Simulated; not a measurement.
Single-point calculation of C2H2ClSi (charge +1)

C2H2ClSi, charge +1, computed with RKS PBE-D4/def2-TZVPP.

The geometry comes from this level: PBE0-D4/def2-TZVP.

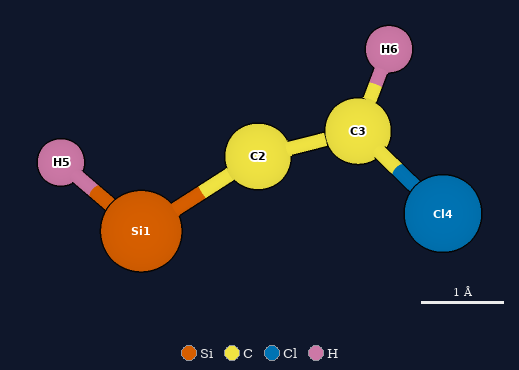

*The structure (ball-and-stick view, seen at an oblique angle; atoms are numbered from 1 in the order of the input).*

Bond lengths as drawn: C–C 1.32 Å, C–Cl 1.67 Å, C–H 1.09 Å, C–Si 1.71 Å and H–Si 1.49 Å.

### Key numbers

```json
{"quantity": "outcome", "value": "converged"}
{"quantity": "total energy", "value": "−22485.0221 eV"}
{"quantity": "mean-field energy", "value": "−22484.8908 eV"}
{"quantity": "dispersion energy", "value": "−0.1313 eV"}
{"quantity": "SCF solution under orbital rotations", "value": "stable"}
{"quantity": "hardware", "value": "2 threads of Arm Neoverse V1, 95 GiB of memory available, shared host"}
{"quantity": "wall time", "value": "2 s (CPU time 3.8 s)"}
{"quantity": "peak memory", "value": "0.19 GiB"}
```

### Input file
```yaml
crystal:
  periodic: [false, false, false]
  atoms:
    - {symbol: Si, position_ang: [-1.082423, 0.972203, -1.221488]}
    - {symbol: C, position_ang: [-0.034077, 0.196781, -0.109530]}
    - {symbol: C, position_ang: [0.473717, -0.742973, 0.671292]}
    - {symbol: Cl, position_ang: [-0.142316, -2.279508, 0.873527]}
    - {symbol: H, position_ang: [-0.592298, 2.360470, -1.454810]}
    - {symbol: H, position_ang: [1.377398, -0.506970, 1.241008]}
basis:
  gaussian: {orbitals: def2-TZVPP}
total_charge: 1
hamiltonian: {xc: pbe, dispersion: d4}
```

Command:
```bash
dft run in.yaml --threads 2 --pin off --events-out ev --progress --plain --max-ram 4352MiB
```

### Output
```
Functional definition: PBE
  name "PBE"
  cite "Perdew, Burke & Ernzerhof, Phys. Rev. Lett. 77, 3865 (1996) doi:10.1103/PhysRevLett.77.3865"
  parent pbe
  parameter kappa = 0.804
  parameter beta = 0.06672455060314922
  exchange = pbe_x(kappa = kappa, mu = beta*pi^2/3)
  correlation = pbe_c(beta = beta)
1060 factors; their error is unknown
mean field evaluation 1: about -22450.2145 eV, gradient 1.1e2 eV
mean field evaluation 2: about -22193.1162 eV, gradient 2.3e2 eV
mean field evaluation 4: about -22398.6392 eV, gradient 1.4e2 eV
mean field evaluation 8: about -22484.8416 eV, gradient 4.6e0 eV
mean field evaluation 16: about -22484.8908 eV, gradient 3.1e-2 eV
mean field -22484.89077199 eV, -826.3044950644 hartree, gradient 7.1e-5 eV, S^2 0.000000; 0 other end points of the search recorded, 0 dependent functions left out
reference -22484.89081045 eV, -826.3044964778 hartree; 22, 22 occupied and 152, 152 virtual orbitals, 1060 factors
Total energy: -22485.02207957 eV, -826.3093205287 hartree
```
